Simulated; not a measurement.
# Polarisability and absorbance of two-dimensional TiBr (model structure)

Wanted: the polarisability per area and the absorbance of a TiBr (model structure) sheet. The cell was made here by substitution or stacking, whether or not such a phase is known.

Calculated with an electronic-structure code; DFT, PBE, plane-wave PAW, default files, scalar-relativistic, independent-particle optical response without local fields.

### 1. Set-up

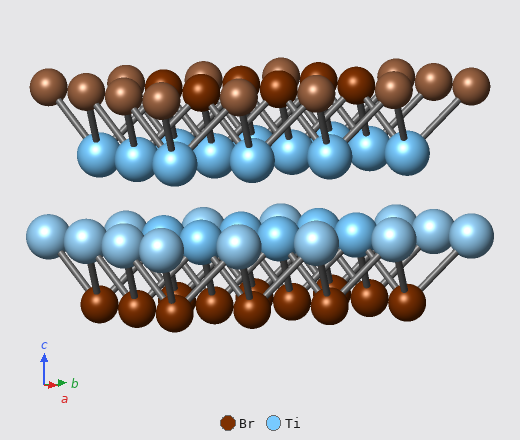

Start, viewed from the side, with the c axis up; bromine brown, titanium blue. 2×3×1 cells are drawn. Some periodic images of atoms are drawn too.

The cell holds 4 atoms: 2 Br and 2 Ti. Cell: a = 3.296 Å, b = 3.296 Å, c = 35.902 Å, α = 90.0°, β = 90.0°, γ = 120.0°. All Zr replaced by Ti in a single layer of ZrBr. Vacuum lies along c. The height across the vacuum is the one that the program set for its solve, not the one typed.

Coordinates:

```cif
data_structure
_symmetry_space_group_name_H-M 'P 1'
_symmetry_Int_Tables_number 1
_cell_length_a 3.2963
_cell_length_b 3.2963
_cell_length_c 35.9022
_cell_angle_alpha 90.000
_cell_angle_beta 90.000
_cell_angle_gamma 120.000
_cell_volume 337.84
loop_
_atom_site_label
_atom_site_type_symbol
_atom_site_fract_x
_atom_site_fract_y
_atom_site_fract_z
_atom_site_occupancy
Br1 Br 0.00000 0.00000 0.22687 1
Br2 Br 0.33333 0.66667 0.39541 1
Ti3 Ti 0.00000 0.00000 0.34392 1
Ti4 Ti 0.33333 0.66667 0.27836 1
```

### 2. Relaxation

Spectra hang on bond lengths, so the cell is first brought to its minimum.

This step: DFT, PBE, plane-wave PAW, default files, scalar-relativistic, relaxation.

Input file input.yaml:

```yaml
crystal:
  lattice:
    - [3.29630503, 0.0, 0.0]
    - [-1.64815252, 2.85468389, 0.0]
    - [0.0, 0.0, 22.34130055]
  atoms:
    - { symbol: Br, position: [0.0, 0.0, 0.3645758] }
    - { symbol: Br, position: [0.33333333, 0.66666667, 0.6354242] }
    - { symbol: Ti, position: [0.0, 0.0, 0.55268295] }
    - { symbol: Ti, position: [0.33333333, 0.66666667, 0.44731705] }
  periodic: [true, true, false]
kpoints:
  mp_grid: { grid: [9, 9, 1] }
scf:
  occupations: { method: fermi_dirac, width: 0.05 }
hamiltonian:
  xc: pbe
  pseudopotentials: { kind: paw }
output:
  forces: true
  stress: true
relax:
  f_tol: 0.02
  max_steps: 50
  cell: {}
```

The run is started by

```
$ dft run input.yaml --threads 4 --pin off --max-ram 8192MiB --backend cpu --events-out ev --progress --plain --runs-dir out
```

Numbers of over 12 decimals in the logs are rounded to 6 here.

Output:

```text
Warning: crystal.periodic: the lattice vector that does not repeat stood 0.000° off the slab's normal, 22.341 Å along it as the deck builds it. The run solves the slab on a vector along the normal, 35.902 Å long, with every atom where it was (on the deck's vector they left 16.29 Å outside them, and the widest stretch free of ions among them is 2.35 Å). A fractional position that the run reports is one of the run's ce [...]
crystal.periodic: the lattice vector that does not repeat stood 0.000° off the slab's normal, 22.341 Å along it as the deck builds it. The run solves the slab on a vector along the normal, 35.902 Å long, with every atom where it was (on the deck's vector they left 16.29 Å outside them, and the widest stretch free of ions among them is 2.35 Å). A fractional position that the run reports is one of the run's cell, which [...]
Engine: dft, x86_64-unknown-linux-gnu
Pseudopotentials: kind: paw
Pseudopotential: Br, paw, valence charge 7, recommended cutoff 420 eV (normal), Br.paw
Pseudopotential: Ti, paw, valence charge 12, recommended cutoff 420 eV (normal), Ti.paw
Functional definition: PBE
  parameter kappa = 0.804
  parameter beta = 0.066725
  exchange = pbe_x(kappa = kappa, mu = beta*pi^2/3)
  correlation = pbe_c(beta = beta)
Crystal: 4 atoms, lattice volume = 337.837 Å³
Basis set: ecut = 420 eV, 6707 PW (Γ), exchange–correlation on 48×48×480 points (8 copies of the dense FFT grid, shifted against one another)
Bands: 23, of which v1, the nominal top of the filled ones, is band 19 counted from 1 (18 counted from 0)
Symmetry: 12 space group operations
Space group: P-3m1 (ITA 164), of the structure as read, at distance tolerance 7.0e-5 Å
k-points: 12 of 81
Non-local potential: Br, projectors of the file, l = 0: 2, l = 1: 2, l = 2: 2
Non-local potential: Ti, projectors of the file, l = 0: 3, l = 1: 2, l = 2: 3, l = 3: 1
PAW form: soft (Blöchl's): semilocal exchange-correlation on the pseudo side does not see the compensation charge
PAW one-centre angular grid: Br, 110 points (default); XC on 64 Gauss nodes
PAW one-centre angular grid: Ti, 590 points (default); XC on 64 Gauss nodes
Initial density: superposition of atomic densities (neutral atoms: chi_scale 0, normalization atom), corrected by the library's trained network
Initial wavefunctions: pseudopotential atomic-orbital guess
Functional: x = pbe(κ = 0.804, μ = 0.219515), c = pbe(β = 0.066725)
SCF iter   1: F=—  HF=-10568.554820 eV  |F-HF|=—  |Δ(HF+E_count)|=         —  Δρ=2.34e-3  dr2=3.82e-2  ethr=1.77e-3  ⟨swp⟩=10.3  Hψ=1704  notcnv=0
preconditioner: auto → LDOS  [metal: Δε(μ)=0.043 eV  Ē_g=6.830 eV  σ=0.050 eV  W_gap=0.21  n_scr=20 (ndim 8)  ℏωp=9.5 eV  f_vac=0.724  D(μ)=3.59/eV (n_scr^D=14)  β→1.0]
SCF iter   2: F=—  HF=-10568.570646 eV  |F-HF|=—  |Δ(HF+E_count)|=   1.58e-2  Δρ=2.38e-3  dr2=1.08e-1  ethr=1.00e-4  ⟨swp⟩=3.5  Hψ=802  notcnv=0
SCF iter   3: F=—  HF=-10568.553825 eV  |F-HF|=—  |Δ(HF+E_count)|=   1.68e-2  Δρ=3.72e-4  dr2=1.92e-3  ethr=1.00e-4  ⟨swp⟩=2.1  Hψ=428  notcnv=0
SCF iter   4: F=—  HF=-10568.553663 eV  |F-HF|=—  |Δ(HF+E_count)|=   1.61e-4  Δρ=1.24e-4  dr2=4.20e-5  ethr=5.06e-6  ⟨swp⟩=3.0  Hψ=507  notcnv=0
SCF iter   5: F=—  HF=-10568.553602 eV  |F-HF|=—  |Δ(HF+E_count)|=   6.10e-5  Δρ=3.44e-5  dr2=5.02e-6  ethr=1.10e-7  ⟨swp⟩=3.2  Hψ=608  notcnv=0
SCF iter   6: F=—  HF=-10568.553603 eV  |F-HF|=—  |Δ(HF+E_count)|=   9.75e-7  Δρ=9.75e-6  dr2=3.14e-7  ethr=1.32e-8  ⟨swp⟩=3.1  Hψ=546  notcnv=0
SCF iter   7: F=-10568.553604 eV  HF=-10568.553604 eV  |F-HF|=5.45e-8  |Δ(HF+E_count)|=   4.10e-7  Δρ=2.82e-6  dr2=2.97e-8  ethr=2.63e-10  ⟨swp⟩=7.2  Hψ=1391  notcnv=0
SCF 1 converged in 7 iterations: F = -10568.553604 eV  dr2 = 2.97e-8
  greatest PAW one-centre occupation: 0.999 electrons in one spin orbital (limit 2), on the Ti atom at site 3 (counted from 0), in its partial waves of l = 0
relax step   1: F+E_penalty+E_count = -10568.55360375 eV  Δ(F+E_penalty+E_count) = +0.000e0 eV  max|allowed force component| = 4.328e-1 eV/Å  Δτ_max = 0.0000 Å  P = -0.587 N/m  Ω = 337.837 Å³  fix = [c, alpha, beta]  reactions: c -0.000 N/m  (7 SCF iters, dr2 threshold 1.00e-7 eV, accepted)
Crystal: 4 atoms, lattice volume = 337.555 Å³
Initial density: handed on by an earlier stage of this run
Initial wavefunctions: those handed on with the density
iter 1 solved again at ethr=8.93e-4 eV; its pass at ethr=3.10e-3 eV (dr2=3.39e-1 eV) is discarded
SCF iter   1: F=—  HF=-10568.569571 eV  |F-HF|=—  |Δ(HF+E_count)|=         —  Δρ=7.53e-3  dr2=3.47e-1  ethr=8.93e-4  ⟨swp⟩=1.9  Hψ=2339  notcnv=0
preconditioner: auto → LDOS  [metal: Δε(μ)=0.080 eV  Ē_g=6.590 eV  σ=0.050 eV  W_gap=0.37  n_scr=20 (ndim 8)  ℏωp=9.5 eV  f_vac=0.737  D(μ)=2.79/eV (n_scr^D=12)  β→1.0]
SCF iter   2: F=—  HF=-10568.594069 eV  |F-HF|=—  |Δ(HF+E_count)|=   2.45e-2  Δρ=5.30e-3  dr2=4.46e-1  ethr=8.93e-4  ⟨swp⟩=4.2  Hψ=558  notcnv=0
SCF iter   3: F=—  HF=-10568.534131 eV  |F-HF|=—  |Δ(HF+E_count)|=   5.99e-2  Δρ=1.56e-3  dr2=3.84e-2  ethr=8.93e-4  ⟨swp⟩=2.8  Hψ=566  notcnv=0
SCF iter   4: F=—  HF=-10568.528925 eV  |F-HF|=—  |Δ(HF+E_count)|=   5.21e-3  Δρ=3.98e-4  dr2=4.53e-4  ethr=1.01e-4  ⟨swp⟩=2.9  Hψ=496  notcnv=0
SCF iter   5: F=—  HF=-10568.529147 eV  |F-HF|=—  |Δ(HF+E_count)|=   2.22e-4  Δρ=1.10e-4  dr2=3.84e-5  ethr=1.19e-6  ⟨swp⟩=3.3  Hψ=590  notcnv=0
SCF iter   6: F=—  HF=-10568.529134 eV  |F-HF|=—  |Δ(HF+E_count)|=   1.33e-5  Δρ=2.53e-5  dr2=3.59e-6  ethr=1.01e-7  ⟨swp⟩=3.0  Hψ=523  notcnv=0
SCF iter   7: F=-10568.529136 eV  HF=-10568.529136 eV  |F-HF|=1.52e-7  |Δ(HF+E_count)|=   2.04e-6  Δρ=7.42e-6  dr2=1.76e-7  ethr=1.05e-9  ⟨swp⟩=7.9  Hψ=1424  notcnv=0
SCF 2 converged in 7 iterations: F = -10568.529136 eV  dr2 = 1.76e-7
relax step   2: F+E_penalty+E_count = -10568.52913616 eV  Δ(F+E_penalty+E_count) = +2.447e-2 eV  max|allowed force component| = 1.470e0 eV/Å  Δτ_max = 0.1950 Å  P = +1.009 N/m  Ω = 337.555 Å³  energy of the carried Pulay correction = +6.296e-6 eV  fix = [c, alpha, beta]  (7 SCF iters, dr2 threshold 4.00e-7 eV, rejected (line search))
Crystal: 4 atoms, lattice volume = 340.156 Å³
Basis set: ecut = 420 eV, 6731 PW (Γ), exchange–correlation on 48×48×480 points (8 copies of the dense FFT grid, shifted against one another)
iter 1 solved again at ethr=2.57e-4 eV; its pass at ethr=3.10e-3 eV (dr2=9.76e-2 eV) is discarded
SCF iter   1: F=—  HF=-10568.652963 eV  |F-HF|=—  |Δ(HF+E_count)|=         —  Δρ=4.55e-3  dr2=9.34e-2  ethr=2.57e-4  ⟨swp⟩=2.6  Hψ=2350  notcnv=0
preconditioner: auto → LDOS  [metal: Δε(μ)=0.046 eV  Ē_g=7.027 eV  σ=0.050 eV  W_gap=0.22  n_scr=20 (ndim 8)  ℏωp=9.4 eV  f_vac=0.729  D(μ)=3.71/eV (n_scr^D=16)  β→1.0]
SCF iter   2: F=—  HF=-10568.643140 eV  |F-HF|=—  |Δ(HF+E_count)|=   9.82e-3  Δρ=1.62e-3  dr2=1.77e-2  ethr=2.46e-4  ⟨swp⟩=3.8  Hψ=552  notcnv=0
SCF iter   3: F=—  HF=-10568.643416 eV  |F-HF|=—  |Δ(HF+E_count)|=   2.76e-4  Δρ=7.91e-4  dr2=1.05e-2  ethr=4.65e-5  ⟨swp⟩=2.6  Hψ=585  notcnv=0
SCF iter   4: F=—  HF=-10568.642202 eV  |F-HF|=—  |Δ(HF+E_count)|=   1.21e-3  Δρ=3.68e-4  dr2=1.21e-3  ethr=2.77e-5  ⟨swp⟩=2.1  Hψ=367  notcnv=0
SCF iter   5: F=—  HF=-10568.642092 eV  |F-HF|=—  |Δ(HF+E_count)|=   1.10e-4  Δρ=9.50e-5  dr2=9.85e-5  ethr=3.17e-6  ⟨swp⟩=2.3  Hψ=440  notcnv=0
SCF iter   6: F=—  HF=-10568.642143 eV  |F-HF|=—  |Δ(HF+E_count)|=   5.03e-5  Δρ=1.97e-5  dr2=1.34e-6  ethr=2.59e-7  ⟨swp⟩=3.0  Hψ=486  notcnv=0
SCF iter   7: F=—  HF=-10568.642095 eV  |F-HF|=—  |Δ(HF+E_count)|=   4.72e-5  Δρ=8.06e-6  dr2=1.94e-7  ethr=3.53e-9  ⟨swp⟩=3.2  Hψ=605  notcnv=0
SCF iter   8: F=—  HF=-10568.642095 eV  |F-HF|=—  |Δ(HF+E_count)|=   2.06e-7  Δρ=2.00e-6  dr2=2.28e-8  ethr=5.10e-10  ⟨swp⟩=3.0  Hψ=548  notcnv=0
SCF iter   9: F=—  HF=-10568.642096 eV  |F-HF|=—  |Δ(HF+E_count)|=   2.80e-8  Δρ=4.20e-7  dr2=5.38e-10  ethr=5.99e-11  ⟨swp⟩=3.2  Hψ=533  notcnv=0
SCF iter  10: F=—  HF=-10568.642096 eV  |F-HF|=—  |Δ(HF+E_count)|=   2.95e-9  Δρ=1.11e-7  dr2=3.45e-11  ethr=1.41e-12  ⟨swp⟩=4.1  Hψ=711  notcnv=0
SCF iter  11: F=-10568.642096 eV  HF=-10568.642096 eV  |F-HF|=3.40e-10  |Δ(HF+E_count)|=   1.28e-9  Δρ=2.69e-8  dr2=2.36e-12  ethr=1.00e-12  ⟨swp⟩=9.2  Hψ=1796  notcnv=0
SCF 3 converged in 11 iterations: F = -10568.642096 eV  dr2 = 2.36e-12
relax step   3: F+E_penalty+E_count = -10568.64209553 eV  Δ(F+E_penalty+E_count) = -8.849e-2 eV  max|allowed force component| = 1.817e-1 eV/Å  Δτ_max = 0.0969 Å  P = -0.390 N/m  Ω = 340.156 Å³  energy of the carried Pulay correction = -5.164e-5 eV  fix = [c, alpha, beta]  reactions: c -0.000 N/m  (11 SCF iters, accepted)
[...]
relax step   4: F+E_penalty+E_count = -10568.65010615 eV  Δ(F+E_penalty+E_count) = -8.011e-3 eV  max|allowed force component| = 5.585e-2 eV/Å  Δτ_max = 0.0402 Å  P = +0.128 N/m  Ω = 339.383 Å³  energy of the carried Pulay correction = -3.446e-5 eV  fix = [c, alpha, beta]  reactions: c +0.000 N/m  (6 SCF iters, dr2 threshold 4.00e-7 eV, accepted)
[...]
relax step   5: F+E_penalty+E_count = -10568.65055018 eV  Δ(F+E_penalty+E_count) = -4.440e-4 eV  max|allowed force component| = 1.650e-3 eV/Å  Δτ_max = 0.0067 Å  P = +0.022 N/m  Ω = 339.597 Å³  energy of the carried Pulay correction = -3.923e-5 eV  fix = [c, alpha, beta]  reactions: c +0.000 N/m  (5 SCF iters, dr2 threshold 1.95e-7 eV, accepted)
Initial wavefunctions: pseudopotential atomic-orbital guess (no wavefunctions were taken with the density)
iter 1 solved again at ethr=2.45e-7 eV; its pass at ethr=3.10e-3 eV (dr2=9.32e-5 eV) is discarded
SCF iter   1: F=—  HF=-10568.650123 eV  |F-HF|=—  |Δ(HF+E_count)|=         —  Δρ=3.99e-5  dr2=1.75e-7  ethr=2.45e-7  ⟨swp⟩=6.8  Hψ=3016  notcnv=0
preconditioner: auto → LDOS  [metal: Δε(μ)=0.070 eV  Ē_g=6.899 eV  σ=0.050 eV  W_gap=0.32  n_scr=20 (ndim 8)  ℏωp=9.5 eV  f_vac=0.732  D(μ)=3.44/eV (n_scr^D=14)  β→1.0]
SCF iter   2: F=—  HF=-10568.650588 eV  |F-HF|=—  |Δ(HF+E_count)|=   4.64e-4  Δρ=2.70e-6  dr2=7.79e-8  ethr=4.59e-10  ⟨swp⟩=4.8  Hψ=920  notcnv=0
SCF iter   3: F=—  HF=-10568.650586 eV  |F-HF|=—  |Δ(HF+E_count)|=   1.97e-6  Δρ=2.11e-6  dr2=7.45e-8  ethr=2.05e-10  ⟨swp⟩=2.8  Hψ=464  notcnv=0
SCF iter   4: F=—  HF=-10568.650587 eV  |F-HF|=—  |Δ(HF+E_count)|=   1.59e-6  Δρ=6.68e-7  dr2=4.08e-9  ethr=1.96e-10  ⟨swp⟩=2.7  Hψ=401  notcnv=0
SCF iter   5: F=—  HF=-10568.650587 eV  |F-HF|=—  |Δ(HF+E_count)|=   3.28e-7  Δρ=2.27e-7  dr2=6.67e-10  ethr=1.07e-11  ⟨swp⟩=3.0  Hψ=495  notcnv=0
SCF iter   6: F=—  HF=-10568.650588 eV  |F-HF|=—  |Δ(HF+E_count)|=   4.44e-8  Δρ=5.50e-8  dr2=1.90e-11  ethr=1.75e-12  ⟨swp⟩=2.7  Hψ=456  notcnv=0
SCF iter   7: F=-10568.650588 eV  HF=-10568.650588 eV  |F-HF|=1.31e-9  |Δ(HF+E_count)|=   4.69e-9  Δρ=1.06e-8  dr2=6.67e-13  ethr=1.00e-12  ⟨swp⟩=9.6  Hψ=1816  notcnv=0
SCF 6 converged in 7 iterations: F = -10568.650588 eV  dr2 = 6.67e-13
relax step   6: F+E_penalty+E_count = -10568.65058754 eV  Δ(F+E_penalty+E_count) = -3.736e-5 eV  max|allowed force component| = 1.731e-3 eV/Å  Δτ_max = 0.0000 Å  P = +0.022 N/m  Ω = 339.597 Å³  fix = [c, alpha, beta]  reactions: c +0.000 N/m  stress off target by 2.17e-2 N/m on what of the cell is left free  SCF on the basis re-selected at this cell (its energy is not comparable with the rows above)  (7 SCF iters)
basis re-selected at this cell: Δ(F+E_penalty+E_count) = -3.736e-5 eV, ΔP = -0.000 N/m vs the last step (what re-selecting the basis moved, of the pressure what is left beyond the Pulay correction that the steps carried, after the strain that the cell walked since its last selection, with what the two solves' SCF thresholds leave and, on support functions, any second-order correction that the steps lacked; it is no m [...]
SCF converged after 7 iterations
Free energy (F): -10568.650588 eV
Harris-Foulkes:  -10568.650588 eV  (|F-HF|=1.31e-9)
Internal energy: -10568.623991 eV  (E = F + TS)
E sigma→0 (E₀):  -10568.637289 eV
Entropy (-TS):   -0.026597 eV (-6.649 meV/atom)
Fermi energy:    -4.087347 eV
--- Per-component energies (eV) ---
  E_band       = -915.796754
  E_kinetic    = 810.286758
  E_local      = -94096.072236  (includes V_loc(G=0)·N_el)
  E_nonlocal   = 158.172005
  E_hartree    = 46513.476507
  E_xc         = -723.558782
  E_vxc        = -450.654383  (∫ρ·V_xc dr)
  E_paw        = -6588.434521  (= ΣΔE_a)
  E_vpaw       = -364.482269  (= ΣTr[D̂ρ^β])
  E_aug_tail   = 0.000253  (compensation charges beyond the density's cutoff)
  E_ewald      = 43357.506026
  E_smearing   = -0.026597  (= −TS)
  E_closure    = -0.000000  (closes the sum)
  Σ components = -10568.650588   (vs F -10568.650588, Δ=0.00e0)
--- Forces (eV/Å), atoms counted from 1 ---
  atom   1  Br     0.00000000    -0.00000000     0.00173066
  atom   2  Br     0.00000000     0.00000000    -0.00173066
  atom   3  Ti     0.00000000     0.00000000     0.00087746
  atom   4  Ti    -0.00000000    -0.00000000    -0.00087746
  max |Σ_I F_I| component: 1.62e-17 eV/Å
--- 2D stress c σ (N/m, compression-positive) ---
        0.021705       0.000000       0.000000
        0.000000       0.021705       0.000000
        0.000000       0.000000       0.000000
  P = ½ c Tr σ = 0.0217 N/m
--- Relaxed structure (5 steps of the walk, 4 accepted, 1 SCFs on fresh bases) ---
  F+E_penalty+E_count = -10568.65058754 eV   max|allowed force component| = 1.731e-3 eV/Å   (the final SCF, on the basis selected at the relaxed cell)
  cell:  # Å, volume = 339.5972 Å³
    - [3.304883, 2.8942638357781575e-9, 0]
    - [-1.652442, 2.862113, 0]
    - [0, 0, 35.902211]
  atoms:
    - { symbol: Br, position: [-2.0193729867275837e-17, -2.650967213609587e-17, 0.230500] }
    - { symbol: Br, position: [0.333333, 0.666667, 0.391782] }
    - { symbol: Ti, position: [-1.7418119049690062e-17, -2.0958450496714134e-17, 0.341592] }
    - { symbol: Ti, position: [0.333333, 0.666667, 0.280690] }
```

Run time: 6.6 s. Hardware: 4 threads of Intel Xeon 6975P-C (Granite Rapids), shared host; peak memory 0.72 GiB.

With the open boundary the program solves in a cell lengthened to 35.9 Å along the normal; volumes below are of that cell.

The steps of the relaxation:

```
step  energy less that of the first step (eV)  largest force component (eV/Å)  volume (Å³)
   1                                   0.0000                          0.4328       337.84
   2                                   0.0245                          1.4698       337.55
   3                                  -0.0885                          0.1817       340.16
   4                                  -0.0965                          0.0558       339.38
   5                                  -0.0969                          0.0016       339.60
  6*                                  -0.0970                          0.0017       339.60
```

Relaxation steps marked * repeat the geometry before them on a plane-wave basis chosen anew for their cell, so energy and pressure can jump there. Relaxation step 2 was tried and not accepted.

Forces are held to the 12 operations that the run works with; a distortion that breaks them can't arise in this run.

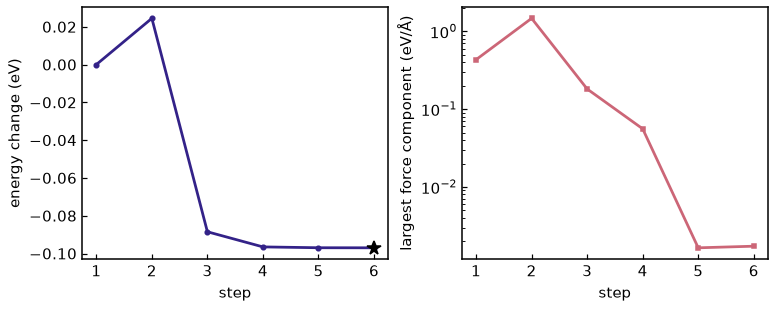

Energy and largest force along the relaxation. Stars mark steps on a basis chosen anew.

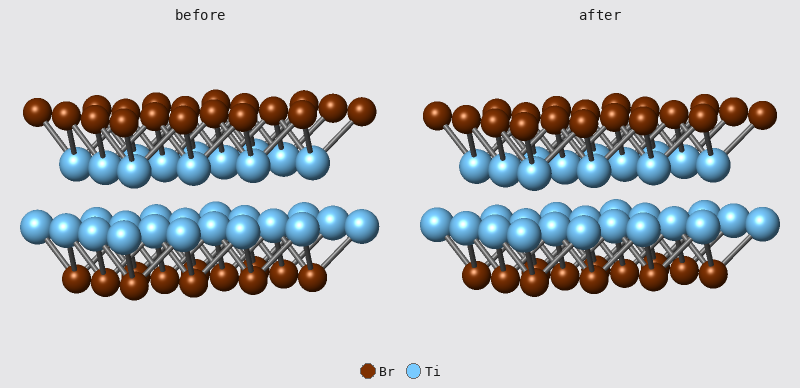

Before and after, at one scale.

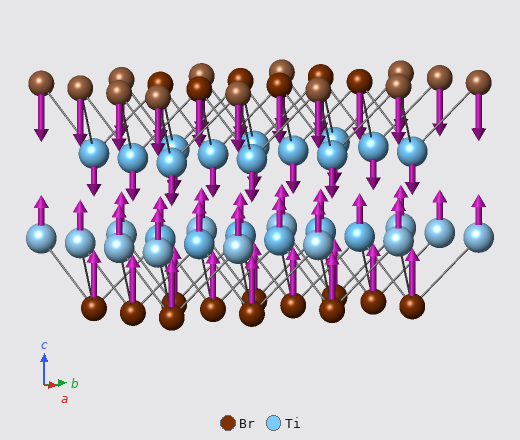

Displacements in the relaxation, exaggerated, measured against the changing cell; the longest in the cell stands for 0.13 Å. 2×3×1 cells are drawn. Some periodic images of atoms are drawn too.

```
cell as run  before  after  change
      a (Å)   3.296  3.305  +0.3 %
      b (Å)   3.296  3.305  +0.3 %
```

The atoms that moved most (Å, along periodic axes as changes of fractional coordinates times the final cell, across vacuum about the mean position):

```
atom     dx     dy      dz  length
 Br1  0.000  0.000   0.130   0.130
 Br2  0.000  0.000  -0.130   0.130
 Ti3  0.000  0.000  -0.084   0.084
 Ti4  0.000  0.000   0.084   0.084
```

Final coordinates:

```cif
data_structure
_symmetry_space_group_name_H-M 'P 1'
_symmetry_Int_Tables_number 1
_cell_length_a 3.3049
_cell_length_b 3.3049
_cell_length_c 35.9022
_cell_angle_alpha 90.000
_cell_angle_beta 90.000
_cell_angle_gamma 120.000
_cell_volume 339.60
loop_
_atom_site_label
_atom_site_type_symbol
_atom_site_fract_x
_atom_site_fract_y
_atom_site_fract_z
_atom_site_occupancy
Br1 Br 0.00000 0.00000 0.23050 1
Br2 Br 0.33333 0.66667 0.39178 1
Ti3 Ti 0.00000 0.00000 0.34159 1
Ti4 Ti 0.33333 0.66667 0.28069 1
```

The relaxation ends with a largest force component of 0.0017 eV/Å.

(Part 1 of 2 ends here.)

[Logs are printed without paths, hosts, clocks, repeated set-up lines and the standing remarks that a program may print on its own settings, such as how far it seeks lower states.]

[Hosts, paths, dates, database ids (printed as entryN), source tags and the programs' standing remarks are cut or masked in the printed files.]
